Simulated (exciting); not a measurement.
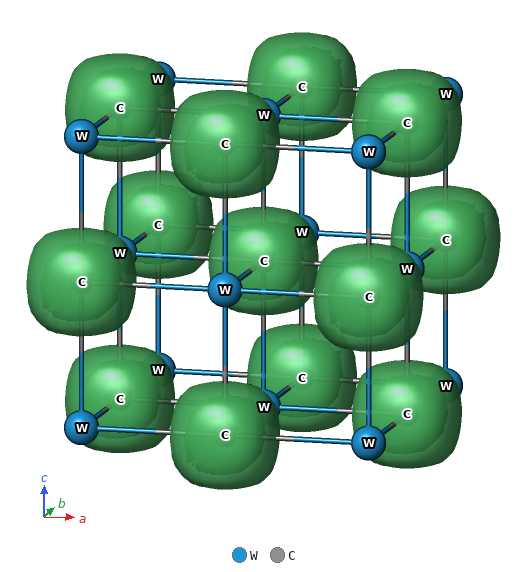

Figure 1: WC. Isosurface of the electron localisation function at 0.7 (green), seen slightly off an axis. Core shells and regions of very low density are left out. Sticks mark near contacts.

Space group Fm-3m; a structure from a database of computed crystals, not necessarily the ambient phase.

These are results of Kohn-Sham DFT of a periodic cell, PBE, all-electron LAPW+lo, shipped species files in exciting sodium, not measurements.

The calculation treats all electrons.

Question: Identify the bonds, lone pairs and shells in this picture.

Answer: At this value the surface marks out four regions wrapped around C (the valence shell of each), counted in one cell of 8 atoms. Regions shared between cells count once. Along the contacts the grid gives the following. W–C (2.19 Å): the ELF peaks at about 0.75 in the valence shell of C, 0.7 Å from its nucleus, and is about 0.25 at the midpoint.

Timing: the PBE single point behind this (2 atoms in its input) took 3.2 min on one thread of AMD EPYC 7R43 (Zen 3). Launch command: `OMP_NUM_THREADS=1 exciting_smp`. The host was shared, so the time is rough.
